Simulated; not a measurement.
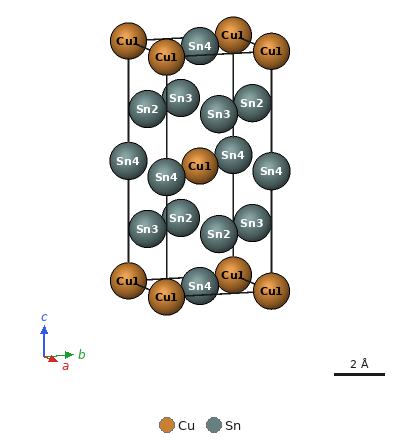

Fig. 1: The structure (spheres-only view of the cell 2 times as large as that of the calculation, set on its symmetry axes, seen slightly off an axis; atoms are numbered from 1 in the order of the input).

**Single-point calculation, with input and output: CuSn3**

The run: single-point calculation of CuSn3 (4 atoms in the cell). Method and program: DFT PBE, scalar-relativistic, plane waves, PAW, no spin polarisation.

The structure derives from a Materials Project entry. It belongs to a series of runs on one base structure; here: structure listed in a database for this formula (I4/mmm, No. 139). Figures and captions count atoms from 1; the log counts them from 0 in places.

Input file:
```yaml
crystal:
  lattice:
    - [-2.239903, 2.239903, 4.870704]
    - [2.239903, -2.239903, 4.870704]
    - [2.239903, 2.239903, -4.870704]
  atoms:
    - { symbol: Cu, position: [0.0, 0.0, 0.0] }
    - { symbol: Sn, position: [0.75, 0.25, 0.5] }
    - { symbol: Sn, position: [0.25, 0.75, 0.5] }
    - { symbol: Sn, position: [0.5, 0.5, 0.0] }
basis:
  ecutwfc: 420
kpoints:
  mp_grid: { grid: [6, 6, 6] }
hamiltonian:
  xc: pbe
scf:
  occupations: { method: gaussian, width: 0.1 }
  lower_state_search: "off"
output:
  forces: true
  stress: true
  eigenvalues: true
```

Command:
```bash
dft run input.yaml --threads 1 --pin off --max-ram 2560MiB --backend cpu --events-out ev --progress --plain --runs-dir out
```

Output:
```
Engine: dft, x86_64-unknown-linux-gnu
Pseudopotentials: kind: paw
Pseudopotential: Cu, paw, valence charge 19, recommended cutoff 420 eV (normal), Cu.paw
Pseudopotential: Sn, paw, valence charge 14, recommended cutoff 420 eV (normal), Sn.paw
Functional definition: PBE
  parameter kappa = 0.804
  parameter beta = 0.06672455060314922
  exchange = pbe_x(kappa = kappa, mu = beta*pi^2/3)
  correlation = pbe_c(beta = beta)
Crystal: 4 atoms, lattice volume = 97.749 Å³
Basis set: ecut = 420 eV, 1929 PW (Γ), exchange–correlation on 80×80×80 points (8 copies of the dense FFT grid, shifted against one another)
Bands: 37, of which v1, the nominal top of the filled ones, is band 31 counted from 1 (30 counted from 0)
Symmetry: 16 space group operations
Space group: I4/mmm (ITA 139), of the structure as read, at distance tolerance 4.6e-5 Å
k-points: 30 of 216
Non-local potential: Cu, projectors of the file, l = 0: 3, l = 1: 2, l = 2: 3, l = 3: 1
Non-local potential: Sn, projectors of the file, l = 0: 2, l = 1: 2, l = 2: 2, l = 3: 2
PAW form: soft (Blöchl's): semilocal exchange-correlation on the pseudo side does not see the compensation charge
PAW one-centre angular grid: Cu, 590 points (default); XC on 64 Gauss nodes
PAW one-centre angular grid: Sn, 590 points (default); XC on 64 Gauss nodes
Initial density: superposition of atomic densities (neutral atoms: chi_scale 0, normalization atom), corrected by the library's trained network
Initial wavefunctions: pseudopotential atomic-orbital guess
Functional: x = pbe(κ = 0.804, μ = 0.2195149727645171), c = pbe(β = 0.06672455060314922)
SCF iter   1: F=—  HF=-24696.910072 eV  |F-HF|=—  |Δ(HF+E_count)|=         —  Δρ=2.99e-3  dr2=7.58e-3  ethr=1.77e-3  ⟨swp⟩=6.7  Hψ=4558  notcnv=0  defer=2
preconditioner: auto → Kerker (q_TF=auto, 2.522 Å⁻¹)  [metal: Δε(μ)=0.021 eV  Ē_g=16.748 eV  σ=0.100 eV  W_gap=0.12  n_scr=30 (ndim 8)  ℏωp=27.3 eV  f_vac=0.000  D(μ)=1.34/eV (n_scr^D=10)]
SCF iter   2: F=—  HF=-24696.909544 eV  |F-HF|=—  |Δ(HF+E_count)|=   5.28e-4  Δρ=6.09e-4  dr2=6.45e-4  ethr=1.24e-5  ⟨swp⟩=2.0  Hψ=1638  notcnv=0  defer=2
SCF iter   3: F=—  HF=-24696.909409 eV  |F-HF|=—  |Δ(HF+E_count)|=   1.35e-4  Δρ=5.84e-4  dr2=5.25e-4  ethr=1.06e-6  ⟨swp⟩=2.0  Hψ=1932  notcnv=0  defer=2
SCF iter   4: F=—  HF=-24696.909338 eV  |F-HF|=—  |Δ(HF+E_count)|=   7.11e-5  Δρ=1.08e-4  dr2=2.56e-5  ethr=8.61e-7  ⟨swp⟩=2.0  Hψ=1250  notcnv=0  defer=2
SCF iter   5: F=—  HF=-24696.909338 eV  |F-HF|=—  |Δ(HF+E_count)|=   6.92e-7  Δρ=5.97e-5  dr2=2.77e-6  ethr=4.19e-8  ⟨swp⟩=2.0  Hψ=1380  notcnv=0  defer=2
SCF iter   6: F=—  HF=-24696.909337 eV  |F-HF|=—  |Δ(HF+E_count)|=   6.42e-7  Δρ=1.40e-5  dr2=2.32e-7  ethr=4.54e-9  ⟨swp⟩=2.3  Hψ=1863  notcnv=0  defer=2
SCF iter   7: F=-24696.909337 eV  HF=-24696.909337 eV  |F-HF|=7.29e-9  |Δ(HF+E_count)|=   6.30e-8  Δρ=5.04e-6  dr2=2.20e-8  ethr=1.64e-10  ⟨swp⟩=8.7  Hψ=4345  notcnv=0
SCF 1 converged in 7 iterations: F = -24696.909337 eV  dr2 = 2.20e-8
  greatest PAW one-centre occupation: 1.000 electrons in one spin orbital (limit 2), on the Cu atom at site 0 (counted from 0), in its partial waves of l = 0
SCF converged after 7 iterations
Free energy (F): -24696.909337 eV
Harris-Foulkes:  -24696.909337 eV  (|F-HF|=7.29e-9)
Internal energy: -24696.902722 eV  (E = F + TS)
E sigma→0 (E₀):  -24696.906029 eV
Entropy (-TS):   -0.006615 eV (-1.654 meV/atom)
Fermi energy:    10.900550 eV
--- Per-component energies (eV) ---
  E_band       = -699.929751
  E_kinetic    = 856.563377
  E_local      = -7692.564027  (includes V_loc(G=0)·N_el)
  E_nonlocal   = 301.162905
  E_hartree    = 3881.482574
  E_xc         = -1235.513078
  E_vxc        = -400.840290  (∫ρ·V_xc dr)
  E_paw        = -14076.451902  (= ΣΔE_a)
  E_vpaw       = -1527.213837  (= ΣTr[D̂ρ^β])
  E_aug_tail   = 0.000262  (compensation charges beyond the density's cutoff)
  E_ewald      = -6731.582833
  E_smearing   = -0.006615  (= −TS)
  E_closure    = -0.000000  (closes the sum)
  Σ components = -24696.909337   (vs F -24696.909337, Δ=0.00e0)
--- Forces (eV/Å), atoms counted from 1 ---
  atom   1  Cu    -0.00000000     0.00000000     0.00000000
  atom   2  Sn     0.00000000     0.00000000     0.00000000
  atom   3  Sn    -0.00000000    -0.00000000    -0.00000000
  atom   4  Sn     0.00000000     0.00000000    -0.00000000
  max |Σ_I F_I| component: 1.73e-17 eV/Å
--- Stress (GPa, compression-positive) ---
       -0.768316       0.000000       0.000000
        0.000000      -0.768316      -0.000000
        0.000000       0.000000      -2.001029
  P = ⅓ Tr σ = -1.1792 GPa (-11.792 kbar)
--- Band table (eV; the first three rows and the last of 30) ---
  k-point 0: bands = ["-101.1580", "-58.5588", "-58.5588", "-58.5429", "-10.7109", "-10.6170", "-10.5966", "-10.5934", "-10.5934", "-10.5506", "-10.5506", "-10.5380", "-10.5325", "-10.5163", "-10.4474", "-10.4283", "-10.4283", "-10.4145", "-10.3211", "0.0899", "5.8715", "7.3724", "7.3953", "8.1939", "8.1939", "8.3306", "8.6191", "8.9547", "9.9520", "9.9520", "10.7802", "10.7802", "11.3800", "12.3727", "12.4139", "15.3830", "15.3830"]
  k-point 1: bands = ["-101.1580", "-58.5588", "-58.5588", "-58.5429", "-10.6735", "-10.6057", "-10.5994", "-10.5902", "-10.5650", "-10.5587", "-10.5570", "-10.5201", "-10.5084", "-10.5062", "-10.4705", "-10.4528", "-10.4346", "-10.4334", "-10.3615", "0.5086", "5.8451", "5.8800", "7.3195", "8.1583", "8.3370", "8.4599", "8.7683", "8.8342", "9.0683", "9.5722", "9.7609", "11.8504", "12.1526", "14.0390", "14.2190", "14.2295", "15.9929"]
  k-point 2: bands = ["-101.1580", "-58.5588", "-58.5588", "-58.5429", "-10.6376", "-10.6041", "-10.6005", "-10.5860", "-10.5609", "-10.5547", "-10.5399", "-10.5341", "-10.4956", "-10.4792", "-10.4766", "-10.4675", "-10.4549", "-10.4516", "-10.3869", "1.7437", "4.6335", "5.2596", "6.7440", "7.5973", "8.1842", "8.4089", "8.7637", "8.8451", "8.8537", "8.9910", "9.8621", "10.0247", "14.3745", "14.7912", "15.6233", "16.4325", "17.4876"]
  k-point 29: bands = ["-101.1580", "-58.5588", "-58.5588", "-58.5429", "-10.7049", "-10.6617", "-10.6617", "-10.6489", "-10.5891", "-10.5721", "-10.5223", "-10.5034", "-10.4697", "-10.4697", "-10.4379", "-10.4379", "-10.4190", "-10.4118", "-10.3211", "1.2002", "2.3916", "6.8088", "8.1986", "8.1986", "8.5029", "8.6154", "8.6154", "8.6208", "8.9339", "10.0895", "13.6971", "13.6971", "13.7413", "13.7542", "14.9600", "16.2244", "16.2244"]
```

Results in brief:

```json
{"quantity": "outcome", "value": "converged"}
{"quantity": "space group (tolerance 0.01 Å)", "value": "I4/mmm (139)"}
{"quantity": "electrons treated", "value": "61"}
{"quantity": "free energy", "value": "−24696.9093 eV"}
{"quantity": "Fermi energy", "value": "10.901 eV"}
{"quantity": "gap on the k-point mesh", "value": "none (metallic)"}
{"quantity": "pressure", "value": "−1.18 GPa"}
{"quantity": "largest force (length of the vector)", "value": "under 0.001 eV/Å"}
{"quantity": "hardware", "value": "1 thread of Intel Xeon (Granite Rapids), 192 GiB of memory available, shared host"}
{"quantity": "wall time", "value": "3 s"}
{"quantity": "peak memory", "value": "0.45 GiB"}
```
